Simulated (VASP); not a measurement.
# VSe2 under strain, part 3 of 7

How does the pressure of VSe2 answer to a change of volume? The bands are shown for each cell. All runs use PBEsol. Left out of this account: 1 further run (fields: a reference on another mesh). The start is a computed cell from the Materials Project.

VASP 6.6.1; PBEsol, spin-polarised from a ferromagnetic start (one magnetic atom a cell); plane waves and PAW (V_sv, Se).

Still holding for the runs below: The cell holds one magnetic atom, so no antiferromagnetic order fits into it. Spin-orbit coupling is off here; it would split degenerate levels.

So far, pressure (GPa): step 2 (bands, cell as listed) -4.90; step 3 (cell volume +4.0 %) -7.30.

## 4. Bands, volume times 1.08

The cell is expanded evenly, with fractional positions held.

Input file INCAR:

```
SYSTEM = VSe2
PREC = Accurate
ENCUT = 400
EDIFF = 1E-06
NELM = 100
ISMEAR = -1
SIGMA = 0.05
LREAL = .FALSE.
ALGO = Normal
GGA = PS
NBANDS = 29
ISPIN = 2
MAGMOM = 2 0 0
LASPH = .TRUE.
LMAXMIX = 4
LORBIT = 11
LWAVE = .FALSE.
LCHARG = .FALSE.
KPAR = 4
```

Input file POSCAR:

```
VSe2
1.0
    3.5153438129      0.0000000000      0.0000000000
   -1.7576719064      3.0443770450      0.0000000000
    0.0000000000      0.0000000000      6.5147085331
V Se
1 2
Direct
    0.0000000000      0.0000000000      0.0000000000
    0.6666666700      0.3333333300      0.7587290600
    0.3333333300      0.6666666700      0.2412709400
```

Input file KPOINTS:

```
Automatic mesh
0
Gamma
10 10 5
0 0 0
```

Input file KPOINTS_OPT:

```
Line mode
16
Line-mode
Reciprocal
  0.00000000   0.00000000   0.00000000 GAMMA
  0.50000000   0.00000000   0.00000000 M

  0.50000000   0.00000000   0.00000000 M
  0.33333333   0.33333333   0.00000000 K

  0.33333333   0.33333333   0.00000000 K
  0.00000000   0.00000000   0.00000000 GAMMA

  0.00000000   0.00000000   0.00000000 GAMMA
  0.00000000   0.00000000   0.50000000 A

  0.00000000   0.00000000   0.50000000 A
  0.50000000   0.00000000   0.50000000 L

  0.50000000   0.00000000   0.50000000 L
  0.33333333   0.33333333   0.50000000 H

  0.33333333   0.33333333   0.50000000 H
  0.00000000   0.00000000   0.50000000 A

  0.50000000   0.00000000   0.50000000 L
  0.50000000   0.00000000   0.00000000 M

  0.33333333   0.33333333   0.00000000 K
  0.33333333   0.33333333   0.50000000 H
```

The projector-augmented-wave data sets are V_sv and Se (PBE family, release 64).

Started as:

```bash
$ mpirun -np 4 vasp_std
```

The program printed:

```text
[... set-up lines as in an earlier step ...]
 entering main loop
       N       E                     dE             d eps       ncg     rms          rms(c)
DAV:   1     0.163875590376E+03    0.16388E+03   -0.97721E+03  7048   0.654E+02
DAV:   2    -0.141255887431E+02   -0.17800E+03   -0.17023E+03  7400   0.213E+02
DAV:   3    -0.223347211024E+02   -0.82091E+01   -0.81341E+01  8222   0.465E+01
DAV:   4    -0.223953076297E+02   -0.60587E-01   -0.60567E-01  7660   0.431E+00
DAV:   5    -0.223956452253E+02   -0.33760E-03   -0.33759E-03  7869   0.351E-01    0.193E+01
DAV:   6    -0.270699963618E+02   -0.46744E+01   -0.73382E+01  7372   0.350E+01    0.316E+01
DAV:   7    -0.201994749074E+02    0.68705E+01   -0.10760E+02  7868   0.409E+01    0.962E+00
DAV:   8    -0.193471302343E+02    0.85234E+00   -0.19324E+00  7516   0.641E+00    0.440E+00
DAV:   9    -0.191791973162E+02    0.16793E+00   -0.55689E-01  7715   0.316E+00    0.151E+00
DAV:  10    -0.191752076612E+02    0.39897E-02   -0.65282E-02  7595   0.106E+00    0.892E-01
DAV:  11    -0.191832017526E+02   -0.79941E-02   -0.48128E-02  7507   0.663E-01    0.295E-01
DAV:  12    -0.191847370298E+02   -0.15353E-02   -0.38931E-03  7430   0.236E-01    0.271E-01
DAV:  13    -0.191860764363E+02   -0.13394E-02   -0.44124E-03  7473   0.205E-01    0.167E-01
DAV:  14    -0.191863107653E+02   -0.23433E-03   -0.12562E-03  7708   0.115E-01    0.820E-02
DAV:  15    -0.191863380043E+02   -0.27239E-04   -0.21311E-04  7395   0.625E-02    0.263E-02
DAV:  16    -0.191863373371E+02    0.66717E-06   -0.30977E-05  7760   0.228E-02    0.104E-02
DAV:  17    -0.191863364435E+02    0.89360E-06   -0.34930E-06  5999   0.638E-03
   1 F= -.19186336E+02 E0= -.19180029E+02  d E =-.126155E-01  mag=     0.9795
 Start KPOINTS_OPT (optional k-point list driver)
k-point batch [1-58\144]
       N       E                     dE             ncg
DAV:   1    -0.101209156287E+05   -0.36138E+05     7240
DAV:   2    -0.198562914788E+05   -0.97354E+04     7534
DAV:   3    -0.202638591203E+05   -0.40757E+03     7949
DAV:   4    -0.202669018504E+05   -0.30427E+01     7727
DAV:   5    -0.202669211889E+05   -0.19339E-01     7793
DAV:   6    -0.202669214373E+05   -0.24833E-03     7880
DAV:   7    -0.202669214413E+05   -0.40055E-05     6476
DAV:   8    -0.202669214415E+05   -0.24821E-06     5390
[...]
k-point batch [117-144\144]
       N       E                     dE             ncg
DAV:   1     0.136798321021E+05   -0.27528E+05     3560
DAV:   2     0.916827828685E+04   -0.45116E+04     3658
DAV:   3     0.896760810063E+04   -0.20067E+03     3914
DAV:   4     0.896618044442E+04   -0.14277E+01     3644
DAV:   5     0.896617182841E+04   -0.86160E-02     3776
DAV:   6     0.896617172050E+04   -0.10791E-03     3791
DAV:   7     0.896617171878E+04   -0.17212E-05     3115
DAV:   8     0.896617171868E+04   -0.10064E-06     2539
```

Wall time 40 s (4 MPI ranks of Intel Xeon 6975P-C (Granite Rapids), shared host); peak memory 1.3 GiB.

From OUTCAR (step 4):

```text
  LATTYP: Found a hexagonal cell.
 ALAT       =     3.5153438129
 C/A-ratio  =     1.8532208739

The static configuration has the point symmetry D_3d.

 Found     58 irreducible k-points:

   ENCUT  =  400.0 eV  29.40 Ry    5.42 a.u.   5.73  5.73 10.62*2*pi/ulx,y,z

   NELECT =      25.0000    total number of electrons

 E-fermi :   3.7692

 spin component 1
 k-point     1 :       0.0000    0.0000    0.0000
  band No.  band energies     occupation
    ...
      9       1.3542      1.00000
     10       3.1564      1.00000
     11       3.1564      1.00000
     12       3.2953      0.99992
     13       3.3162      0.99988
     14       4.3339      0.00001
     15       4.3339      0.00001
     16       6.4642      0.00000
     17       6.4642      0.00000
     18       8.7394      0.00000
    ...

 k-point     2 :       0.1000   -0.0000    0.0000
  band No.  band energies     occupation
    ...
      9       1.3891      1.00000
     10       2.7318      1.00000
     11       2.9654      1.00000
     12       3.2423      0.99997
     13       3.3857      0.99953
     14       4.0955      0.00146
     15       4.4024      0.00000
     16       6.0286      0.00000
     17       6.3873      0.00000
     18       9.2992      0.00000
    ...

 k-point     3 :       0.2000   -0.0000    0.0000
  band No.  band energies     occupation
    ...
      9       1.4533      1.00000
     10       1.4845      1.00000
     11       2.6432      1.00000
     12       3.0992      1.00000
     13       3.1637      0.99999
     14       4.0443      0.00406
     15       4.3800      0.00000
     16       5.7316      0.00000
     17       6.2997      0.00000
     18      10.1448      0.00000
    ...

 k-point     4 :       0.3000   -0.0000    0.0000
  band No.  band energies     occupation
    ...
      9       0.3394      1.00000
     10       1.4397      1.00000
     11       2.3627      1.00000
     12       2.4879      1.00000
     13       3.0383      1.00000
     14       4.1461      0.00053
     15       4.1634      0.00038
     16       5.9474      0.00000
     17       6.3183      0.00000
     18      10.0728      0.00000
    ...

  Total       -4.1912009     -4.1912009     -3.3954971     -0.0000000      0.0000000      0.0000000
  in kB      -96.3136472    -96.3136472    -78.0284016     -0.0000000      0.0000000      0.0000000
  external PRESSURE =     -90.2185654 kB  Pullay stress =       0.0000000 kB

  energy-cutoff  :      400.00
  volume of cell :       69.72
      direct lattice vectors                 reciprocal lattice vectors
     3.515343813  0.000000000  0.000000000     0.284467197  0.164237213  0.000000000
    -1.757671906  3.044377045  0.000000000     0.000000000  0.328474425  0.000000000
     0.000000000  0.000000000  6.514708533     0.000000000  0.000000000  0.153498809

 POSITION                                       TOTAL-FORCE (eV/Angst)
 -----------------------------------------------------------------------------------
      0.00000      0.00000      0.00000         0.000000      0.000000      0.000000
      1.75767      1.01479      4.94290         0.000000     -0.000000      0.864541
     -0.00000      2.02958      1.57181        -0.000000      0.000000     -0.864541
 -----------------------------------------------------------------------------------
    total drift:                               -0.000000     -0.000000     -0.000000

  FREE ENERGIE OF THE ION-ELECTRON SYSTEM (eV)
  ---------------------------------------------------
  free  energy   TOTEN  =       -19.1863364435 eV

  energy  without entropy=      -19.1737209692  energy(sigma->0) =      -19.18002871

 total charge
# of ion       s       p       d       tot
------------------------------------------
    1        2.227   6.177   2.927  11.330
    2        1.479   2.276   0.036   3.790
    3        1.479   2.276   0.036   3.790
--------------------------------------------------
tot          5.185  10.728   2.998  18.911

 magnetization (x)
# of ion       s       p       d       tot
------------------------------------------
    1        0.016   0.007   1.099   1.122
    2       -0.002  -0.103   0.005  -0.100
    3       -0.002  -0.103   0.005  -0.100
--------------------------------------------------
tot          0.013  -0.199   1.109   0.923

[... 3 parts as in an earlier step ...]

[... 11 further parts left out ...]
```

This step gave:

* free energy (TOTEN): -19.19 eV
* energy at zero smearing: -19.18 eV
* Fermi energy: 3.769 eV
* pressure: -9.022 GPa
* moment of the cell, from the last line of the log: 0.9795 μB

Spin moment in the PAW sphere by atom:

```csv
atom,spin moment in the PAW sphere (μB)
V1,1.12
Se2,-0.10
Se3,-0.10
```

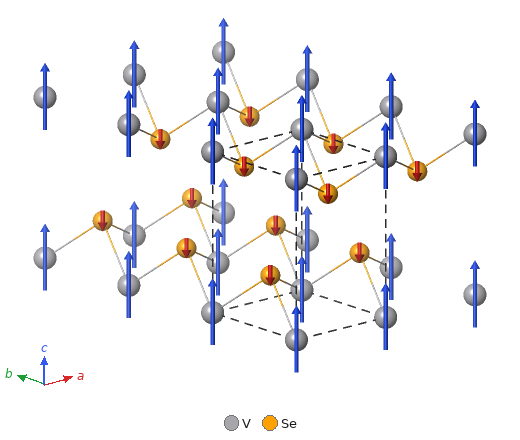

Spin moment in the PAW sphere as arrows, the longest 1.12 μB. Up and down stand for the sign. Arrows give size and sign along the axis of quantisation, drawn up and down the page. Each arrow also spans its atom, so small moments look longer than they are. The two directions have two colours. Bonds to atoms that aren't drawn are left out. 2×3×1 cells are drawn. Some periodic images of atoms are drawn too.

Spin up. Electronic bands along the path, in eV, zero at the Fermi level; v1 is the highest filled band, c1 the lowest empty one:

```csv
point,v4,v3,v2,v1,c1,c2,c3,c4
Γ,-0.61,-0.61,-0.47,-0.45,0.56,0.56,2.69,2.69
M,-2.50,-2.48,-1.19,-0.84,0.05,0.44,2.28,2.62
K,-2.70,-2.63,-2.63,-0.01,0.37,0.37,1.67,1.67
Γ,-0.61,-0.61,-0.47,-0.45,0.56,0.56,2.69,2.69
A,-2.40,-0.62,-0.62,-0.02,0.47,0.47,2.83,2.83
L,-2.55,-1.62,-1.02,-1.01,0.05,0.42,2.36,2.70
H,-3.06,-2.39,-2.39,0.00,0.15,0.15,2.25,2.25
A,-2.40,-0.62,-0.62,-0.02,0.47,0.47,2.83,2.83
jump to L,-2.55,-1.62,-1.02,-1.01,0.05,0.42,2.36,2.70
M,-2.50,-2.48,-1.19,-0.84,0.05,0.44,2.28,2.62
jump to K,-2.70,-2.63,-2.63,-0.01,0.37,0.37,1.67,1.67
H,-3.06,-2.39,-2.39,0.00,0.15,0.15,2.25,2.25
```

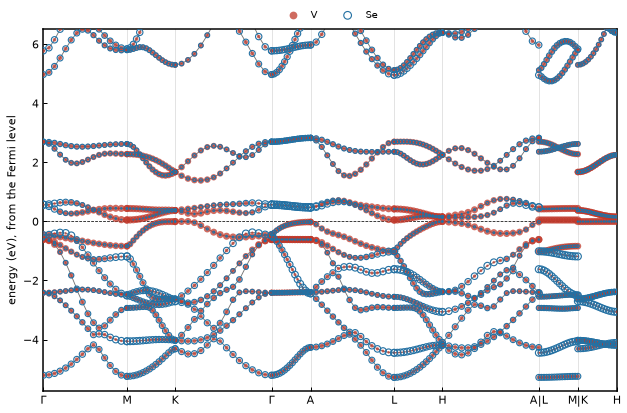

Electronic bands along the path; dots are coloured as in the legend, and their area grows with the weight.

Spin down. The electronic bands at the labelled points (eV, zero at the Fermi level; # counts the bands kept):

```csv
point,#3,#4,#5,#6,#7,#8,#9,#10
Γ,-2.08,-0.54,0.44,0.44,0.50,0.50,0.60,2.97
M,-2.68,-2.51,-2.19,-1.25,0.08,1.18,1.61,2.78
K,-3.91,-2.72,-2.49,-2.49,1.15,1.38,1.38,2.20
Γ,-2.08,-0.54,0.44,0.44,0.50,0.50,0.60,2.97
A,-2.06,-2.06,0.35,0.35,0.49,0.49,1.02,3.10
L,-2.70,-2.28,-1.63,-1.08,-0.09,1.17,1.58,2.80
H,-3.97,-3.08,-2.21,-2.21,1.15,1.17,1.17,2.73
A,-2.06,-2.06,0.35,0.35,0.49,0.49,1.02,3.10
jump to L,-2.70,-2.28,-1.63,-1.08,-0.09,1.17,1.58,2.80
M,-2.68,-2.51,-2.19,-1.25,0.08,1.18,1.61,2.78
jump to K,-3.91,-2.72,-2.49,-2.49,1.15,1.38,1.38,2.20
H,-3.97,-3.08,-2.21,-2.21,1.15,1.17,1.17,2.73
```

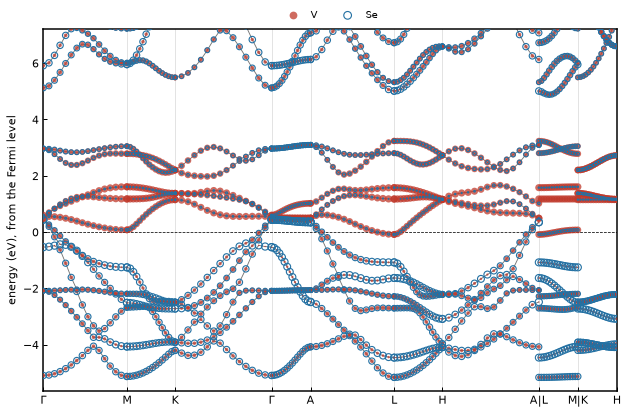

Electronic bands along the path; dots are coloured as in the legend, and their area grows with the weight.

Force by atom:

```csv
atom,x (eV/Å),y (eV/Å),z (eV/Å),size
V1,0.000,0.000,0.000,0.000
Se2,0.000,0.000,0.865,0.865
Se3,0.000,0.000,-0.865,0.865
```

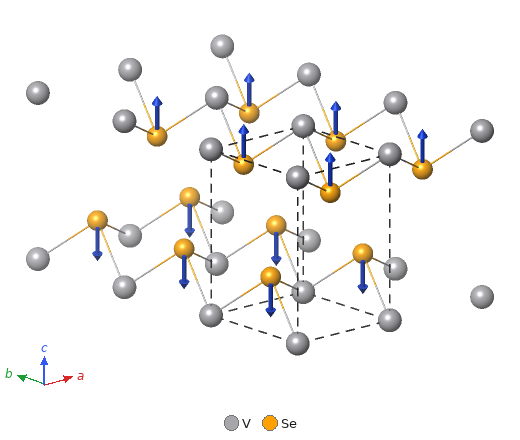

Force as arrows, the longest 0.865 eV/Å. Bonds to atoms that aren't drawn are left out. 2×3×1 cells are drawn. Some periodic images of atoms are drawn too.

 The pressure is -9.02 GPa.

(Continued in part 4 of 7.)

[Lines on the potential files, build, host, timing and source positions are cut from VASP's logs without a mark.]

[Logs are printed without paths, hosts, clocks, repeated set-up lines and the standing remarks that a program may print on its own settings, such as how far it seeks lower states.]

[Hosts, paths, dates, database ids (printed as entryN), source tags and the programs' standing remarks are cut or masked in the printed files.]

[A measured line is paired with the nearest computed mode of its activity, which favours agreement.]

[In band tables of VASP the shares of atoms and orbitals are scaled to a sum of 1 inside the atoms' spheres.]
